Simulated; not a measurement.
# Charge states of Rb_Al in AlN

Rb on an Al site (Rb_Al) in AlN (P6₃mc), in a supercell of 72 atoms. The energies are r²SCAN results of an electronic-structure code. Formation energies are given with chemical potentials of the pure elements. For Al that is the Al-rich limit. Other conditions shift all charge states alike, by an amount that depends on the compounds of Rb too. Each straight piece belongs to one charge state, whose charge is the slope; dots mark the transition levels.

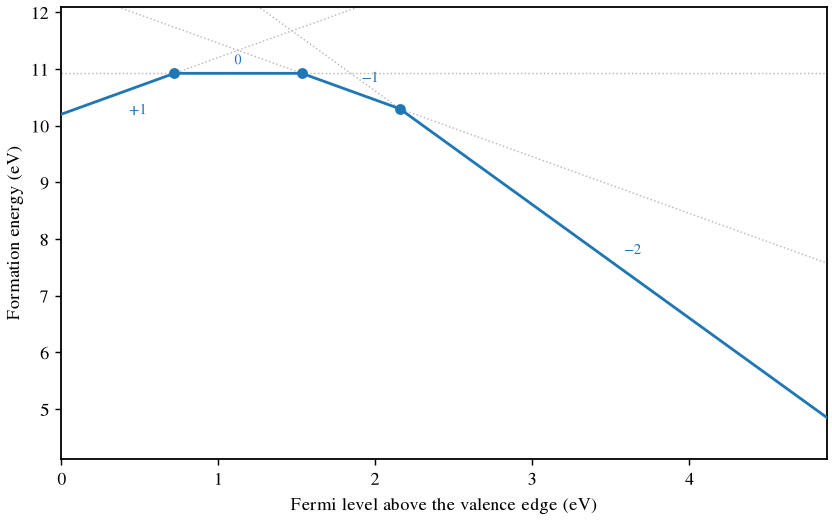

**Which charge state is the lowest with the Fermi level 2.9 eV above the valence edge, and what does the defect cost there?** −2, at 8.81 eV.

**Where is the level ε(+1/0)?** 0.72 eV above the valence edge, which is 4.16 eV below the conduction edge.

**Does it act as a donor or an acceptor when the Fermi level is in the middle of the gap?** As an acceptor: it is negatively charged.

Charge states from +1 to −2 were run. Charged states carry corrections for the periodic images and the potential's zero, of up to 0.49 eV. The gap is 4.88 eV in r²SCAN, as a rule still less than the measured one. Rb is taken from the pure element. If one of its compounds is more stable under these conditions, the defect costs more, by the same amount in every charge state.

Unless a measurement is named, the values are calculated.

Wall times in the study that this comes from, which may hold more runs than are used here, all on 4 threads of Arm Neoverse V1, shared host:

| run | level | formula | atoms | charge | k-mesh | cutoff | runs | wall time |
| --- | --- | --- | --- | --- | --- | --- | --- | --- |
| relaxation of atoms | r2SCAN | RbAl35N36 | 72 | -2 | 1×1×1 | 500 eV | 1 | 2.1 min |
| relaxation of atoms | r2SCAN, spin-polarised | RbAl35N36 | 72 | -1 | 1×1×1 | 500 eV | 1 | 5.9 min |
| relaxation of atoms | r2SCAN | RbAl35N36 | 72 | 0 | 1×1×1 | 500 eV | 1 | 3.6 min |
| relaxation of atoms | r2SCAN, spin-polarised | RbAl35N36 | 72 | 0 | 1×1×1 | 500 eV | 1 | 8 min |
| relaxation of atoms | r2SCAN, spin-polarised | RbAl35N36 | 72 | +1 | 1×1×1 | 500 eV | 2 | 5.8 to 8.3 min each |
| relaxation of atoms and bands | r2SCAN | AlN | 8 | 0 | 3×3×1 | 500 eV | 1 | 12 s |
| SCF, from a saved state | r2SCAN | RbAl35N36 | 72 | -2 | 2×2×2 | 500 eV | 1 | 92 s |
| SCF, from a saved state | r2SCAN | RbAl35N36 | 72 | 0 | 2×2×2 | 500 eV | 5 | 1.7 to 1.8 min each |
| SCF and fields at the nuclei, from a saved state | r2SCAN, spin-polarised | RbAl35N36 | 72 | -1 | 2×2×2 | 500 eV | 1 | 3.9 min |
| SCF and fields at the nuclei, from a saved state | r2SCAN, spin-polarised | RbAl35N36 | 72 | 0 | 2×2×2 | 500 eV | 1 | 4.1 min |
| SCF and fields at the nuclei, from a saved state | r2SCAN, spin-polarised | RbAl35N36 | 72 | +1 | 2×2×2 | 500 eV | 2 | 3.7 to 3.8 min each |
| SCF and bands | r2SCAN | AlN | 8 | 0 | 6×6×2 | 500 eV | 1 | 7.6 s |
| place-levels (post-processing) | r2SCAN | RbAl35N36 | 72 | 0 | – | – | 1 | 0.74 s |

Each time is that of one step. Some steps read the files of earlier runs, which need not all be listed here.
